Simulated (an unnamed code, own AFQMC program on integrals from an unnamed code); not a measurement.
# GeNH (singlet): quantum Monte Carlo beside coupled cluster at scale of all distances = 1.000, cc-pVDZ

How near does AFQMC come to the top of the ladder for GeNH (singlet)?

Method: cc-pVDZ, frozen cores; program: unnamed code, Gaussian basis, and an in-house AFQMC program on its integrals; all values are calculated.

To be run: PBE (unrestricted); r2SCAN (unrestricted); PBE0 (unrestricted); B3LYP (unrestricted); wB97M-V (unrestricted); B2PLYP (unrestricted); CCSD(T) on RHF; CCSDT(Q) on RHF; Phaseless AFQMC, CID trial on RHF; Phaseless AFQMC, single-determinant trial on RHF; Phaseless AFQMC, CISD trial on RHF; UHF; CCSD(T) on UHF; CCSDT(Q) on UHF; Phaseless AFQMC, single-determinant trial on UHF; Free-projection AFQMC, CISD trial on UHF; Phaseless AFQMC, single-determinant trial on UHF; Phaseless AFQMC, CISD trial on UHF.

21 further runs of the same task are left out: 1 for a known fault of the program, 20 that didn't finish.

### 1 The system

The geometry derives from a PBE0/def2-TZVP stationary point (not a proven minimum). All distances are scaled together. No spin-orbit coupling is included. The filled d shell of Ge may be among the frozen orbitals whatever the setting's name suggests; the logs give the count.

3 atoms, charge 0, spin multiplicity 1.

Atoms are counted from 1 here; the program's logs count them from 0.

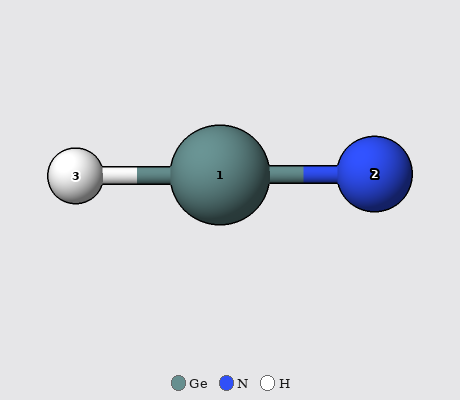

The geometry (germanium teal, nitrogen blue, hydrogen white); atoms are numbered from 1 in the order of the file.

### 2 PBE (unrestricted)

Input file in.yaml:

```yaml
crystal:
  periodic: [false, false, false]
  atoms:
    - {symbol: Ge, position_ang: [0.000000, 0.000000, 0.036149]}
    - {symbol: N, position_ang: [0.000000, 0.000000, -1.592021]}
    - {symbol: H, position_ang: [0.000000, 0.000000, 1.555872]}
basis:
  gaussian: {orbitals: cc-pVDZ}
magnetization: {spin_polarized: true, initial_magnetization: 0}
hamiltonian: {xc: {name: PBE}}
output: {orbitals: {seedname: orbitals}}
```

Run with:

```console
dft run in.yaml --threads 1 --pin off --events-out ev --progress --plain --max-ram 1382MiB
```

Standard output:

```text
Functional definition: PBE
  name "PBE"
  cite "Perdew, Burke & Ernzerhof, Phys. Rev. Lett. 77, 3865 (1996) doi:10.1103/PhysRevLett.77.3865"
  parent pbe
  parameter kappa = 0.804
  parameter beta = 0.06672455060314922
  exchange = pbe_x(kappa = kappa, mu = beta*pi^2/3)
  correlation = pbe_c(beta = beta)
507 factors; integrals over basis functions are off by at most 1.2e-3 eV
mean field evaluation 1: about -57991.4160 eV, gradient 6.1e1 eV
mean field evaluation 2: about -57840.1339 eV, gradient 1.2e2 eV
mean field evaluation 4: about -58007.1079 eV, gradient 2.2e1 eV
mean field evaluation 8: about -58010.0902 eV, gradient 7.1e-1 eV
mean field evaluation 16: about -58009.8148 eV, gradient 2.1e0 eV
mean field -58010.09023098 eV, -2131.8314953369 hartree, gradient 8.0e-5 eV, S^2 0.000000; 1 other end points of the search recorded, 0 dependent functions left out
reference -58010.09025557 eV, -2131.8314962409 hartree; 20, 20 occupied and 26, 26 virtual orbitals, 507 factors
Total energy: -58010.09025557 eV, -2131.8314962409 hartree
```

Wall time 1.2 s (1 thread of Arm Neoverse V1, shared host).

From the report: ⟨S²⟩ of the determinant 0.000 (pure singlet: 0.00).

### 3 r2SCAN (unrestricted)

in.yaml: that of step 2 with these lines changed.

```diff
@@ -9,3 +9,2 @@
 magnetization: {spin_polarized: true, initial_magnetization: 0}
-hamiltonian: {xc: {name: PBE}}
-output: {orbitals: {seedname: orbitals}}
+hamiltonian: {xc: {name: r2SCAN}}
```

Launched as before.

Standard output:

```text
Functional definition: r2SCAN
  name "r2SCAN"
  cite "Furness, Kaplan, Ning, Perdew & Sun, J. Phys. Chem. Lett. 11, 8208 (2020) doi:10.1021/acs.jpclett.0c02405"
  cite "Furness, Kaplan, Ning, Perdew & Sun, J. Phys. Chem. Lett. 11, 9248 (2020) doi:10.1021/acs.jpclett.0c03077"
  parent r2scan
  parameter k0 = 0.174
  parameter k1 = 0.065
  parameter a1 = 4.9479
  exchange = r2scan_x(k0 = k0, k1 = k1, a1 = a1)
  correlation = r2scan_c
507 factors; integrals over basis functions are off by at most 1.2e-3 eV
mean field evaluation 1: about -58002.9479 eV, gradient 5.6e1 eV
mean field evaluation 2: about -57866.2693 eV, gradient 1.2e2 eV
mean field evaluation 4: about -58017.6215 eV, gradient 1.5e1 eV
mean field evaluation 8: about -58018.9750 eV, gradient 4.0e-1 eV
mean field evaluation 16: about -58018.9754 eV, gradient 2.0e-5 eV
mean field -58018.97537189 eV, -2132.1580182430 hartree, gradient 1.7e-5 eV, S^2 0.000000; 1 other end points of the search recorded, 0 dependent functions left out
reference -58018.97538016 eV, -2132.1580185471 hartree; 20, 20 occupied and 26, 26 virtual orbitals, 507 factors
Total energy: -58018.97538016 eV, -2132.1580185471 hartree
```

Wall time 3.2 s (1 thread of Arm Neoverse V1, shared host).

From the report: ⟨S²⟩ of the determinant 0.000 (pure singlet: 0.00).

### 4 PBE0 (unrestricted)

in.yaml: that of step 3 with these lines changed.

```diff
@@ -9,2 +9,3 @@
 magnetization: {spin_polarized: true, initial_magnetization: 0}
-hamiltonian: {xc: {name: r2SCAN}}
+hamiltonian: {xc: {name: PBE0}}
+output: {orbitals: {seedname: orbitals}}
```

The command is unchanged.

Standard output:

```text
Functional definition: PBE0
  name "PBE0"
  cite "Adamo & Barone, J. Chem. Phys. 110, 6158 (1999) doi:10.1063/1.478522"
  cite "Perdew, Burke & Ernzerhof, Phys. Rev. Lett. 77, 3865 (1996) doi:10.1103/PhysRevLett.77.3865"
  parent pbe
  parameter a = 0.25
  parameter kappa = 0.804
  parameter beta = 0.06672455060314922
  exchange = (1 - a)*pbe_x(kappa = kappa, mu = beta*pi^2/3) + a*exact_x
  correlation = pbe_c(beta = beta)
507 factors; integrals over basis functions are off by at most 1.2e-3 eV
mean field evaluation 1: about -57997.0978 eV, gradient 5.2e1 eV
mean field evaluation 2: about -57880.2433 eV, gradient 1.1e2 eV
mean field evaluation 4: about -58010.9231 eV, gradient 2.8e0 eV
mean field evaluation 8: about -58011.0085 eV, gradient 6.1e-1 eV
mean field evaluation 16: about -58011.0103 eV, gradient 2.9e-5 eV
mean field -58011.01033784 eV, -2131.8653086406 hartree, gradient 2.9e-5 eV, S^2 0.000000; 1 other end points of the search recorded, 0 dependent functions left out
reference -58011.01035621 eV, -2131.8653093155 hartree; 20, 20 occupied and 26, 26 virtual orbitals, 507 factors
Total energy: -58011.01035621 eV, -2131.8653093155 hartree
```

It took 2.2 s on 1 thread of Arm Neoverse V1, shared host.

From the report: ⟨S²⟩ of the determinant 0.000 (pure singlet: 0.00).

### 5 B3LYP (unrestricted)

in.yaml: that of step 4 with these lines changed.

```diff
@@ -9,3 +9,2 @@
 magnetization: {spin_polarized: true, initial_magnetization: 0}
-hamiltonian: {xc: {name: PBE0}}
-output: {orbitals: {seedname: orbitals}}
+hamiltonian: {xc: {name: B3LYP}}
```

The command is unchanged.

Standard output, cut to the lines that bear on the results:

```text
Functional definition: B3LYP
  name "B3LYP"
  cite "Stephens, Devlin, Chabalowski & Frisch, J. Phys. Chem. 98, 11623 (1994) doi:10.1021/j100096a001"
  cite "Becke, Phys. Rev. A 38, 3098 (1988) doi:10.1103/PhysRevA.38.3098"
  cite "Lee, Yang & Parr, Phys. Rev. B 37, 785 (1988) doi:10.1103/PhysRevB.37.785"
  cite "Vosko, Wilk & Nusair, Can. J. Phys. 58, 1200 (1980) doi:10.1139/p80-159"
[...]
507 factors; integrals over basis functions are off by at most 1.2e-3 eV
[...]
mean field -58021.27405617 eV, -2132.2424933321 hartree, gradient 4.5e-6 eV, S^2 0.000000; 1 other end points of the search recorded, 0 dependent functions left out
reference -58021.27423139 eV, -2132.2424997715 hartree; 20, 20 occupied and 26, 26 virtual orbitals, 507 factors
Total energy: -58021.27423139 eV, -2132.2424997715 hartree
```

It took 1.9 s on 1 thread of Arm Neoverse V1, shared host.

From the report: ⟨S²⟩ of the determinant 0.000 (pure singlet: 0.00).

### 6 wB97M-V (unrestricted)

in.yaml: that of step 5 with these lines changed.

```diff
@@ -9,2 +9,3 @@
 magnetization: {spin_polarized: true, initial_magnetization: 0}
-hamiltonian: {xc: {name: B3LYP}}
+hamiltonian: {xc: {name: wB97M-V}}
+output: {orbitals: {seedname: orbitals}}
```

Launched as before.

Standard output, cut to the lines that bear on the results:

```text
Functional definition: wB97M-V
  name "wB97M-V"
  cite "Mardirossian & Head-Gordon, J. Chem. Phys. 144, 214110 (2016) doi:10.1063/1.4952647"
  cite "Becke, J. Chem. Phys. 107, 8554 (1997) doi:10.1063/1.475007"
  cite "Vydrov & Van Voorhis, J. Chem. Phys. 133, 244103 (2010) doi:10.1063/1.3521275"
  # Of w^i u^j: cxij and so on, Table III.
[...]
  gx(w, u) = 1 - cx + cx01*u + cx10*w
  gss(w, u) = css00 + css04*u^4 + css10*w + css20*w^2 + css43*w^4*u^3
  gos(w, u) = cos00 + cos10*w + (cos20 + cos21*u)*w^2 + (cos60 + cos61*u)*w^6
[...]
      + integral(e_c_pw_mod_opposite_spin*gos(b97_w_opposite, b97_u_opposite)) + vv10(b, c)
507 factors; integrals over basis functions are off by at most 1.2e-3 eV
132 factors; integrals over basis functions are off by at most 5.8e-6 eV
[...]
mean field -58016.19389330 eV, -2132.0558007903 hartree, gradient 1.3e-5 eV, S^2 0.000000; 1 other end points of the search recorded, 0 dependent functions left out
reference -58016.19392247 eV, -2132.0558018622 hartree; 20, 20 occupied and 26, 26 virtual orbitals, 507 factors
Total energy: -58016.19392247 eV, -2132.0558018622 hartree
```

Wall time 6.5 s (1 thread of Arm Neoverse V1, shared host).

From the report: ⟨S²⟩ of the determinant 0.000 (pure singlet: 0.00).

### 7 B2PLYP (unrestricted)

in.yaml: that of step 6 with these lines changed.

```diff
@@ -9,3 +9,3 @@
 magnetization: {spin_polarized: true, initial_magnetization: 0}
-hamiltonian: {xc: {name: wB97M-V}}
-output: {orbitals: {seedname: orbitals}}
+hamiltonian: {xc: {name: B2PLYP}}
+correlation: {electrons: outside_noble_gas}
```

Launched as before.

Standard output, cut to the lines that bear on the results:

```text
Functional definition: B2PLYP
  name "B2PLYP"
  cite "Grimme, J. Chem. Phys. 124, 034108 (2006) doi:10.1063/1.2148954"
  cite "Becke, Phys. Rev. A 38, 3098 (1988) doi:10.1103/PhysRevA.38.3098"
  cite "Lee, Yang & Parr, Phys. Rev. B 37, 785 (1988) doi:10.1103/PhysRevB.37.785"
[...]
507 factors; integrals over basis functions are off by at most 1.2e-3 eV
[...]
mean field -58004.59942619 eV, -2131.6297119829 hartree, gradient 6.5e-6 eV, S^2 0.263293; 7 other end points of the search recorded, 0 dependent functions left out
15 core orbitals not correlated: weight in the atoms' cores, before any rotation towards them, 0.990 or more for the frozen orbitals, at most 0.008 for the correlated occupied ones
reference -58004.59953909 eV, -2131.6297161317 hartree; 5, 5 occupied and 26, 26 virtual orbitals, 507 factors
second order -10.34890735 eV of doubles, -0.00000000 eV of singles
Total energy: -58007.39374407 eV, -2131.7324012709 hartree
```

Wall time 6 s (1 thread of Arm Neoverse V1, shared host).

From the report: ⟨S²⟩ of the determinant 0.263 (pure singlet: 0.00).

### 8 CCSD(T) on RHF

in.yaml: that of step 7 with these lines changed.

```diff
@@ -8,4 +8,3 @@
   gaussian: {orbitals: cc-pVDZ}
-magnetization: {spin_polarized: true, initial_magnetization: 0}
-hamiltonian: {xc: {name: B2PLYP}}
-correlation: {electrons: outside_noble_gas}
+magnetization: {spin_polarized: false}
+correlation: {method: ccsd_t, electrons: outside_noble_gas, hamiltonian_folder: ham}
```

The command is unchanged.

Standard output, cut to the lines that bear on the results:

```text
Functional definition: HF
  name "HF"
  cite "Fock, Z. Phys. 61, 126 (1930) doi:10.1007/BF01340294"
  parent pbe
[...]
507 factors; integrals over basis functions are off by at most 1.2e-3 eV
[...]
mean field -57965.67072684 eV, -2130.1991086688 hartree, gradient 1.5e-6 eV, S^2 0.000000; 0 other end points of the search recorded, 0 dependent functions left out; unrestricted orbitals would lower it
15 core orbitals not correlated: weight in the atoms' cores, before any rotation towards them, 0.994 or more for the frozen orbitals, at most 0.004 for the correlated occupied ones
reference -57965.67072684 eV, -2130.1991086688 hartree; 5, 5 occupied and 26, 26 virtual orbitals, 507 factors
second order -8.38906943 eV of doubles, -0.00000000 eV of singles
cycle   1  -7.24704733 eV  change     1.1e0 eV  update   2.0e-1
[...]
cycle  11  -8.10883606 eV  change   -7.4e-6 eV  update   5.1e-6
perturbative correction -0.53932704 eV, -0.0198199030 hartree
WARN: the results are in doubt because among natural orbitals full CI differs from the method by -0.090 eV
Total energy: -57974.31888994 eV, -2130.5169228005 hartree
In doubt: among natural orbitals full CI differs from the method by -0.090 eV
```

Wall time 0.93 s (1 thread of Arm Neoverse V1, shared host).

From the report: correlation -8.6482 eV; T1 0.031; largest double amplitude 0.13. Mind the lines of doubt at the end of the log.

This run also writes the integrals to the folder ham.

### 9 CCSDT(Q) on RHF

in.yaml: that of step 8 with these lines changed.

```diff
@@ -9,2 +9,2 @@
 magnetization: {spin_polarized: false}
-correlation: {method: ccsd_t, electrons: outside_noble_gas, hamiltonian_folder: ham}
+correlation: {method: ccsdt_q, electrons: outside_noble_gas}
```

Launched as before.

Standard output, cut to the lines that bear on the results:

```text
Functional definition: HF
  name "HF"
  cite "Fock, Z. Phys. 61, 126 (1930) doi:10.1007/BF01340294"
  parent pbe
[...]
865 factors; integrals over basis functions are off by at most 2.3e-7 eV
[...]
mean field -57965.67095993 eV, -2130.1991172344 hartree, gradient 8.6e-7 eV, S^2 0.000000; 0 other end points of the search recorded, 0 dependent functions left out; unrestricted orbitals would lower it
15 core orbitals not correlated: weight in the atoms' cores, before any rotation towards them, 0.994 or more for the frozen orbitals, at most 0.004 for the correlated occupied ones
reference -57965.67095993 eV, -2130.1991172344 hartree; 5, 5 occupied and 26, 26 virtual orbitals, 865 factors
second order -8.38908113 eV of doubles, -0.00000000 eV of singles
cycle   1  -7.24704597 eV  change     1.1e0 eV  update   2.2e-1
[...]
cycle  18  -8.64335251 eV  change    7.3e-7 eV  update   3.9e-7
perturbative correction -0.10174867 eV, -0.0037391946 hartree
Total energy: -57974.41606111 eV, -2130.5204937751 hartree
```

It took 3.9 s on 1 thread of Arm Neoverse V1, shared host.

From the report: correlation -8.7451 eV; T1 0.031; largest double amplitude 0.15.

### 10 Phaseless AFQMC, CID trial on RHF (settings varied)

It reads the integrals that the CCSD(T) run on this determinant wrote.

Run with:

```console
afqmc ham --method phaseless --trial cid --walkers 10 --populations 1 --least-time 40 --time-step 0.01 --steps-per-block 50 --equilibration-blocks 6 --max-blocks 80 --target-error 0.00076 --factor-cut 1e-05 --seed 9178 --release-times 0.3,0.6,0.9,1.2 --release-step 0.02 --release-every 2 --taylor-order 4
```

Standard output:

```text
orbitals 31  electrons 5 5  factors 239 of 507
reference energy -2130.19910867 Eh
CCSD correlation -0.29799393 Eh in 11 cycles, weight of the determinant in the CISD state 0.8321
energy of the start -2130.498110 Eh
 block  time / (1/Eh)  mean weight  energy / Eh
     1     0.500  1.0059  -2130.495684
     2     1.000  0.9956  -2130.499031
     3     1.500  1.0121  -2130.503595
     4     2.000  1.0026  -2130.688990
     5     2.500  0.9921  -2130.516863
     6     3.000  0.9987  -2130.495625
     7     3.500  1.0037  -2130.496864
     8     4.000  1.0037  -2130.498540
     9     4.500  0.9879  -2130.505477
    10     5.000  0.9949  -2130.494849
    11     5.500  1.0043  -2130.543071
    13     6.500  0.9901  -2130.544306
    15     7.500  1.0028  -2130.567611
    17     8.500  1.0113  -2130.601965
    19     9.500  1.0008  -2130.498148
    21    10.500  1.0082  -2130.510561
    23    11.500  1.0069  -2130.498909
    25    12.500  1.0087  -2130.521972
    27    13.500  0.9966  -2130.508242
    29    14.500  0.9976  -2130.500306
    31    15.500  1.0032  -2130.494202
    33    16.500  1.0062  -2130.499806
    35    17.500  1.0067  -2130.618215
    37    18.500  1.0031  -2130.477380
    39    19.500  1.0043  -2130.559101
    41    20.500  0.9949  -2130.529217
    43    21.500  0.9853  -2130.493148
    45    22.500  1.0053  -2130.493288
    47    23.500  1.0069  -2130.546734
    49    24.500  0.9935  -2130.531050
    51    25.500  1.0038  -2130.520114
    53    26.500  1.0080  -2130.510383
    55    27.500  1.0043  -2130.492522
    57    28.500  1.0036  -2130.553252
    59    29.500  0.9963  -2130.526996
    61    30.500  1.0013  -2130.515643
    63    31.500  0.9930  -2130.543853
    65    32.500  0.9886  -2130.502348
    67    33.500  1.0033  -2130.531997
    69    34.500  0.9906  -2130.488719
    71    35.500  0.9986  -2130.512805
    73    36.500  0.9933  -2130.523496
    75    37.500  0.9887  -2130.508261
    77    38.500  1.0055  -2130.513920
    79    39.500  1.0020  -2130.497282
    81    40.500  1.0132  -2130.502290
    83    41.500  1.0018  -2130.504768
    85    42.500  1.0003  -2130.518603
blocks merged  error / Eh  count
     1  0.005816  80
     2  0.006505  40
     4  0.006627  20
     8  0.005253  10
released: time / (1/Eh)  energy / Eh  error  mean overlap
  0.30  -2130.525791  0.008055  0.9940
  0.60  -2130.527712  0.007436  0.9920
  0.90  -2130.527578  0.004320  1.0072
  1.20  -2130.525614  0.004442  0.9974
energy -2130.526692 +/- 0.006627 Eh
```

Energy -57974.5847 ± 0.1803 eV. The run doesn't count as converged. Caveats: constraint bias not in the error; error above the target; large difference.

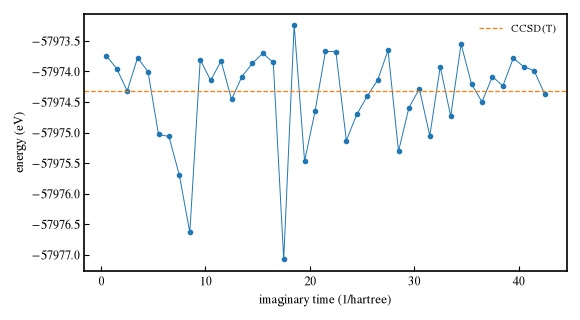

Block energies along the walk.

### 11 Phaseless AFQMC, single-determinant trial on RHF (settings varied)

It reads the integrals that the CCSD(T) run on this determinant wrote.

Run with:

```console
afqmc ham --method phaseless --trial hf --walkers 20 --populations 1 --least-time 40 --time-step 0.0025 --steps-per-block 25 --equilibration-blocks 160 --max-blocks 960 --target-error 0.00076 --factor-cut 1e-05 --seed 9465 --taylor-order 6
```

Standard output:

```text
orbitals 31  electrons 5 5  factors 239 of 507
reference energy -2130.19910867 Eh
CCSD correlation -0.29799393 Eh in 11 cycles, weight of the determinant in the CISD state 0.8321
energy of the start -2130.199109 Eh
 block  time / (1/Eh)  mean weight  energy / Eh
     1     0.062  0.9986  -2130.233529
     2     0.125  0.9997  -2130.268042
     3     0.188  1.0011  -2130.311832
     4     0.250  1.0013  -2130.328615
     5     0.312  1.0016  -2130.345620
     6     0.375  0.9980  -2130.360390
     7     0.438  0.9977  -2130.371648
     8     0.500  1.0006  -2130.393809
     9     0.562  1.0022  -2130.388685
    10     0.625  0.9999  -2130.372361
    29     1.812  1.0007  -2130.482440
    57     3.563  1.0018  -2130.743317
    85     5.312  1.0000  -2130.554993
   113     7.063  1.0005  -2130.431478
   141     8.812  1.0008  -2130.427141
   169    10.562  0.9998  -2130.510972
   197    12.312  0.9993  -2130.608835
   225    14.062  0.9991  -2130.527670
   253    15.813  0.9993  -2130.426489
   281    17.562  0.9999  -2130.601534
   309    19.312  1.0001  -2130.470570
   337    21.062  1.0001  -2130.474238
   365    22.812  0.9990  -2130.425167
   393    24.562  1.0003  -2130.484042
   421    26.312  0.9985  -2130.482397
   449    28.062  0.9989  -2130.653219
   477    29.813  1.0020  -2130.623422
   505    31.562  0.9997  -2130.416226
   533    33.312  0.9988  -2130.413604
   561    35.062  1.0005  -2130.432955
   589    36.812  1.0011  -2130.915276
   617    38.562  1.0007  -2130.644418
   645    40.312  0.9992  -2130.421651
   673    42.062  0.9968  -2130.572976
   701    43.812  1.0012  -2130.434443
   729    45.562  0.9953  -2130.839298
   757    47.312  1.0027  -2130.475250
   785    49.062  0.9984  -2130.497369
   813    50.813  0.9994  -2130.520203
   841    52.562  0.9998  -2130.501735
   869    54.312  0.9998  -2130.510937
   897    56.063  1.0022  -2130.452770
   925    57.812  0.9997  -2130.506796
   953    59.562  1.0010  -2130.497915
   981    61.312  1.0018  -2130.740187
  1009    63.062  0.9993  -2130.477877
  1037    64.812  1.0006  -2130.465442
  1065    66.562  0.9996  -2130.404569
  1093    68.312  0.9988  -2130.431689
blocks merged  error / Eh  count
     1  0.003667  960
     2  0.004951  480
     4  0.006631  240
     8  0.008562  120
    16  0.010204  60
    32  0.011722  30
    64  0.009718  15
energy -2130.520697 +/- 0.011722 Eh
```

Energy -57974.4216 ± 0.3190 eV. The run doesn't count as converged. Caveats: constraint bias not in the error; error above the target; large difference.

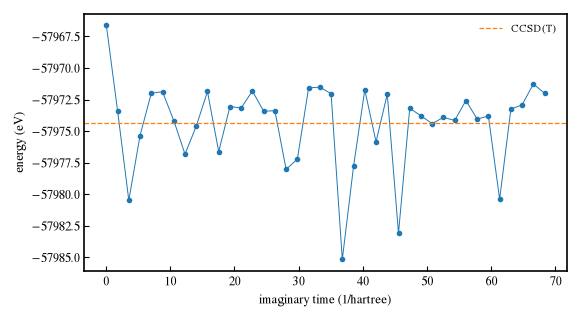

Block energies along the walk.

[end of part 1 of 2]
